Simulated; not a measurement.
# AlGaN₂: a normal mode against strain, part 2 of 2

How does the energy of AlGaN₂ (P-4m2, No. 115; 4 atoms in the cell) change over two coordinates at once? A grid of runs gives the map.

DFT PBEsol, scalar-relativistic, plane waves, PAW. Earlier steps stand in the parts before.

### 8 Point (0.000 Å, 4.67 %)

input.yaml reads:

```yaml
crystal:
  lattice:
    - [3.0692724024, 0.0, 0.0]
    - [0.0, 3.0692724024, 0.0]
    - [0.0, 0.0, 4.6294648297]
  atoms:
    - { symbol: Al, position: [0.5, 0.5, 0.5] }
    - { symbol: Ga, position: [0.0, 0.0, 0.0] }
    - { symbol: "N", position: [0.5, 0.0, 0.7396491362] }
    - { symbol: "N", position: [0.0, 0.5, 0.2603508638] }
basis:
  ecutwfc: 520.0
kpoints:
  mp_grid: { grid: [8, 8, 6] }
hamiltonian:
  xc: pbesol
scf:
  occupations: { method: gaussian, width: 0.05 }
output:
  forces: true
  stress: true
  eigenvalues: true
  write_density: true
  write_potential: true
  elf: true
  volumetric_format: npy
```

The run is started by

```bash
$ dft run input.yaml --threads 1 --pin off --max-ram 2048MiB --backend cpu --events-out ev --progress --plain --runs-dir out
```

The log of the run, cut to the lines that bear on the results:

```text
Warning: RAYON_NUM_THREADS=1 ignored (pool sized by the plan → 1); use --threads N
[...]
Pseudopotentials: kind: paw
Pseudopotential: Al, paw, valence charge 3, recommended cutoff 420 eV (normal), Al.paw
Pseudopotential: Ga, paw, valence charge 13, recommended cutoff 420 eV (normal), Ga.paw
Pseudopotential: N, paw, valence charge 5, recommended cutoff 420 eV (normal), N.paw
Functional definition: PBEsol
[...]
Crystal: 4 atoms, lattice volume = 43.612 Å³
Basis set: ecut = 520 eV, 1173 PW (Γ), exchange–correlation on 48×48×72 points (8 copies of the dense FFT grid, shifted against one another)
Bands: 17, of which v1, the nominal top of the filled ones, is band 13 counted from 1 (12 counted from 0)
Symmetry: 8 space group operations
Space group: P-4m2 (ITA 115), of the structure as read, at distance tolerance 3.5e-5 Å
k-points: 60 of 384 (time reversal used)
[...]
SCF iter   6: F=-5028.694410 eV  HF=-5028.694410 eV  |F-HF|=4.48e-9  |Δ(HF+E_count)|=   1.39e-8  Δρ=4.13e-6  dr2=8.33e-9  ethr=3.85e-10  ⟨swp⟩=8.0  Hψ=6797  notcnv=0
[...]
SCF converged after 6 iterations
Free energy (F): -5028.694410 eV
[...]
E sigma→0 (E₀):  -5028.694410 eV
Fermi energy:    9.751587 eV
[...]
--- Forces (eV/Å), atoms counted from 1 ---
  atom   1  Al    -0.00000000     0.00000000     0.00000000
  atom   2  Ga    -0.00000000     0.00000000     0.00000000
  atom   3  N      0.00000000     0.00000000     0.11201368
  atom   4  N      0.00000000     0.00000000    -0.11201368
[...]
--- Stress (GPa, compression-positive) ---
        3.535020       0.000000      -0.000000
        0.000000       3.535020       0.000000
       -0.000000       0.000000      -6.820217
  P = ⅓ Tr σ = 0.0833 GPa (0.833 kbar)
--- Band table (eV; the first three rows and the last of 60) ---
  k-point 0: bands = ["-7.1754", "-5.7893", "-4.7009", "-4.7009", "-4.6639", "-4.5235", "-3.5813", "2.2617", "6.3423", "6.3423", "7.8821", "8.4218", "8.4218", "11.0807", "12.0330", "16.5596", "19.4848"]
[...]
```

Run time: 6 s. Hardware: 1 thread of Arm Neoverse V2, shared host; peak memory 0.36 GiB.

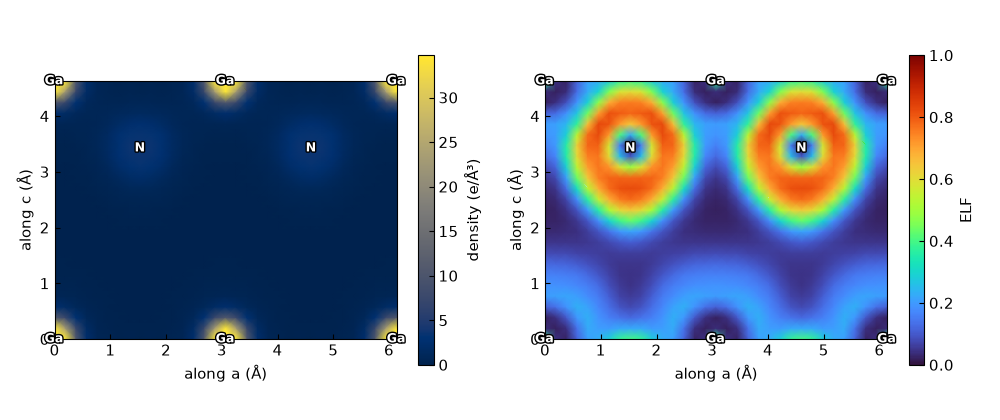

Density (left) and ELF (right) in a lattice plane of the grid's cell (edges 3.07 and 4.63 Å, at 0.000 of the third edge), which holds Ga and N. Only atoms in the plane are labelled; the density scale stops at 34.75 e/Å³. Both are smooth fields of the valence electrons: close to the nuclei they are not physical.

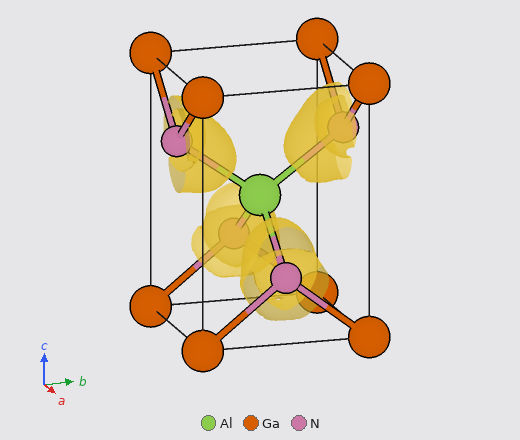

Surface of ELF = 0.77, drawn in one cell.

Outside the cores ELF peaks at 0.90 on the N–Al line, 0.8 Å from N; 0.83 in the shell around N, 0.7 Å from N.

That is 61 meV from the zero.

### 9 The run at (0.000 Å, −4.67 %)

Changes to input.yaml since step 8:

```diff
@@ -2,5 +2,5 @@
   lattice:
-    - [3.0692724024, 0.0, 0.0]
-    - [0.0, 3.0692724024, 0.0]
-    - [0.0, 0.0, 4.6294648297]
+    - [3.2160343142, 0.0, 0.0]
+    - [0.0, 3.2160343142, 0.0]
+    - [0.0, 0.0, 4.2163645955]
   atoms:
```

The run is started by

```bash
$ dft run input.yaml --threads 1 --pin off --max-ram 2048MiB --backend cpu --events-out ev --progress --plain --runs-dir out
```

The log of the run, cut to the lines that bear on the results:

```text
Warning: RAYON_NUM_THREADS=1 ignored (pool sized by the plan → 1); use --threads N
[...]
[... 5 set-up lines as earlier in the session ...]
[...]
Crystal: 4 atoms, lattice volume = 43.609 Å³
Basis set: ecut = 520 eV, 1171 PW (Γ), exchange–correlation on 48×48×64 points (8 copies of the dense FFT grid, shifted against one another)
Bands: 17, of which v1, the nominal top of the filled ones, is band 13 counted from 1 (12 counted from 0)
[... 2 set-up lines as earlier in the session ...]
k-points: 60 of 384 (time reversal used)
[...]
SCF iter   6: F=-5028.704953 eV  HF=-5028.704953 eV  |F-HF|=6.03e-10  |Δ(HF+E_count)|=   6.21e-9  Δρ=5.07e-6  dr2=7.49e-9  ethr=3.85e-10  ⟨swp⟩=8.0  Hψ=6785  notcnv=0
[...]
SCF converged after 6 iterations
Free energy (F): -5028.704953 eV
[...]
E sigma→0 (E₀):  -5028.704953 eV
Fermi energy:    9.681672 eV
[...]
--- Forces (eV/Å), atoms counted from 1 ---
  atom   1  Al    -0.00000000     0.00000000     0.00000000
  atom   2  Ga    -0.00000000     0.00000000     0.00000000
  atom   3  N      0.00000000     0.00000000    -0.11966952
  atom   4  N      0.00000000     0.00000000     0.11966952
[...]
--- Stress (GPa, compression-positive) ---
       -2.642519       0.000000      -0.000000
        0.000000      -2.642519       0.000000
       -0.000000       0.000000       4.728569
  P = ⅓ Tr σ = -0.1855 GPa (-1.855 kbar)
--- Band table (eV; the first three rows and the last of 60) ---
  k-point 0: bands = ["-7.1741", "-5.7377", "-4.7222", "-4.7222", "-4.6736", "-4.4954", "-3.1081", "3.2551", "5.6102", "5.6102", "8.2332", "8.2332", "8.2756", "11.0878", "11.5644", "15.0482", "19.5499"]
[...]
```

It took 5.9 s on 1 thread of Arm Neoverse V2, shared host; peak memory 0.35 GiB.

On the map this point reads 51 meV.

### 10 The run at (−0.119 Å, −4.67 %)

input.yaml reads:

```yaml
crystal:
  lattice:
    - [3.2160343142, 0.0, 0.0]
    - [0.0, 3.2160343142, 0.0]
    - [0.0, 0.0, 4.2163645955]
  atoms:
    - { symbol: Al, position: [0.4620702679, 0.5, 0.5] }
    - { symbol: Ga, position: [0.0204878554, 0.0, 0.0] }
    - { symbol: "N", position: [0.5038010084, 0.0, 0.7396491362] }
    - { symbol: "N", position: [-0.0327202786, 0.5, 0.2603508638] }
basis:
  ecutwfc: 520.0
kpoints:
  mp_grid: { grid: [8, 8, 6] }
hamiltonian:
  xc: pbesol
scf:
  occupations: { method: gaussian, width: 0.05 }
output:
  forces: true
  stress: true
  eigenvalues: true
```

The run is started by

```bash
$ dft run input.yaml --threads 1 --pin off --max-ram 2048MiB --backend cpu --events-out ev --progress --plain --runs-dir out
```

The log of the run, cut to the lines that bear on the results:

```text
[...]
SCF converged after 6 iterations
Free energy (F): -5028.596106 eV
[...]
E sigma→0 (E₀):  -5028.596106 eV
Fermi energy:    9.664630 eV
[...]
--- Forces (eV/Å), atoms counted from 1 ---
  atom   1  Al     0.82361937     0.00000000     0.04348720
  atom   2  Ga    -1.15871052     0.00000000     0.14594967
  atom   3  N     -0.04964776     0.00000000    -0.22487984
  atom   4  N      0.38473678     0.00000000     0.03544787
[...]
--- Stress (GPa, compression-positive) ---
       -3.092921       0.000000      -1.726981
        0.000000      -2.998646       0.000000
       -1.726955       0.000000       5.336367
  P = ⅓ Tr σ = -0.2517 GPa (-2.517 kbar)
--- Band table (eV; the first three rows and the last of 130) ---
  k-point 0: bands = ["-7.1793", "-5.7330", "-4.7401", "-4.7394", "-4.6983", "-4.5216", "-3.1288", "3.2586", "5.6278", "5.6472", "8.1928", "8.2668", "8.2941", "11.0351", "11.5124", "15.0287", "19.5418"]
[...]
```

Run time: 8.8 s. Hardware: 1 thread of Arm Neoverse V2, shared host; peak memory 0.41 GiB.

On the map this point reads 160 meV.

### 11 Energy over the grid

42 points were computed, 35 more follow by symmetry. Energies in meV, from the relaxed high-symmetry cell:

```tsv
strain +e along z and -e/2 along x and y (%) ↓, amplitude of mode 4 (252 cm⁻¹), largest displacement in the unstrained cell (Å) →	−0.149	−0.119	−0.089	−0.060	−0.030	0.000	0.030	0.060	0.089	0.119	0.149
7.00	266	222	188	164	149	145	149	164	188	222	266
4.67	192	145	108	82	66	61	66	82	108	145	192
2.33	155	104	65	37	20	14	20	37	65	104	155
0.00	150	96	54	24	6	0	6	24	54	96	150
−2.33	173	116	71	39	20	13	20	39	71	116	173
−4.67	221	160	112	78	58	51	58	78	112	160	221
−7.00	288	223	173	137	115	108	115	137	173	223	288
```

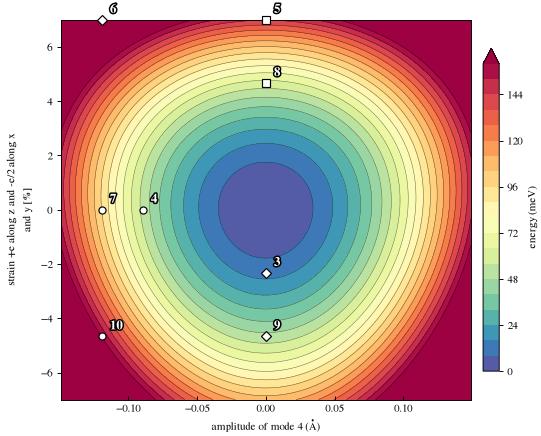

The map; numbers mark the steps of this session that print a point's run. The picture shows filled contours, one colour for all values above the top of the scale.

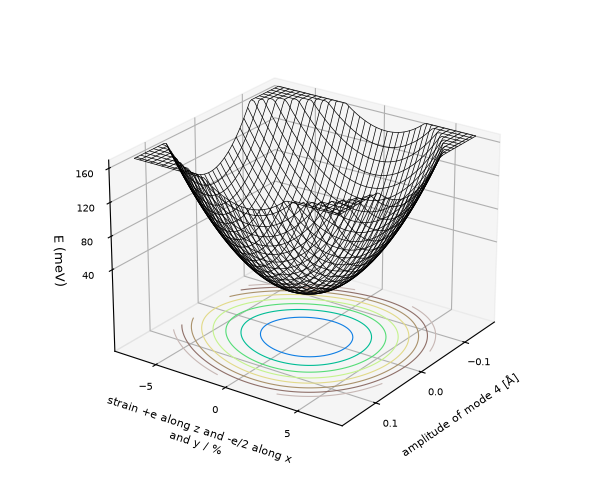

The same map in relief. Drawn: a relief with its contours projected below, the highest walls cut off. Between grid points the surface is interpolated.

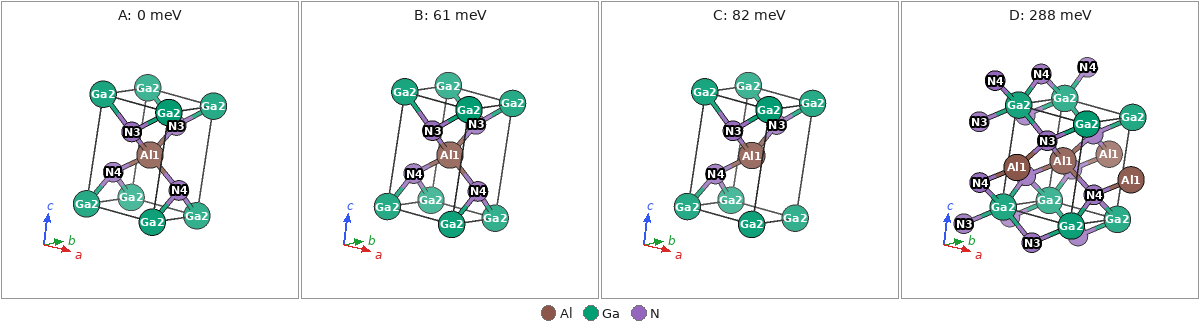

Structures on the grid, at one scale: A at (0.000 Å, 0.00 %); B at (0.000 Å, 4.67 %); C at (0.060 Å, 4.67 %); D at (−0.149 Å, −7.00 %).

On the same grid, pressure (GPa):

| strain +e along z and -e/2 along x and y (%) ↓, amplitude of mode 4 (252 cm⁻¹), largest displacement in the unstrained cell (Å) → | −0.149 | −0.119 | −0.089 | −0.060 | −0.030 | 0.000 | 0.030 | 0.060 | 0.089 | 0.119 | 0.149 |
| --- | --- | --- | --- | --- | --- | --- | --- | --- | --- | --- | --- |
| 7.00 | −0.16 | −0.06 | 0.03 | 0.09 | 0.12 | 0.13 | 0.12 | 0.09 | 0.03 | −0.06 | −0.16 |
| 4.67 | −0.18 | −0.09 | −0.02 | 0.04 | 0.07 | 0.08 | 0.07 | 0.04 | −0.02 | −0.09 | −0.18 |
| 2.33 | −0.19 | −0.11 | −0.04 | 0.00 | 0.03 | 0.04 | 0.03 | 0.00 | −0.04 | −0.11 | −0.19 |
| 0.00 | −0.20 | −0.13 | −0.08 | −0.04 | −0.01 | −0.01 | −0.01 | −0.04 | −0.08 | −0.13 | −0.20 |
| −2.33 | −0.22 | −0.17 | −0.13 | −0.10 | −0.08 | −0.08 | −0.08 | −0.10 | −0.13 | −0.17 | −0.22 |
| −4.67 | −0.28 | −0.25 | −0.23 | −0.20 | −0.19 | −0.18 | −0.19 | −0.20 | −0.23 | −0.25 | −0.28 |
| −7.00 | −0.38 | −0.37 | −0.36 | −0.35 | −0.34 | −0.34 | −0.34 | −0.35 | −0.36 | −0.37 | −0.38 |

### 12 Results

This closing draws on all 2 parts.

```
              quantity                                                                                 value
          lowest point                                                              (0.000 Å, 0.00 %), 0 meV
highest computed point                                         (−0.149 Å, −7.00 %), 288 meV above the lowest
        pressure (GPa)  −0.38 at (−0.149 Å, −7.00 %) to 0.13 at (0.000 Å, 7.00 %); −0.01 at the lowest point
   time for all points                                                      6.3 min on 1 thread, shared host
```

In words: The lowest computed point is at (0.000 Å, 0.00 %), which is the relaxed high-symmetry cell itself. No other kind of well shows on this grid. The highest computed point, (−0.149 Å, −7.00 %), lies 288 meV above the lowest. Round the minimum the two coordinates are nearly uncoupled.
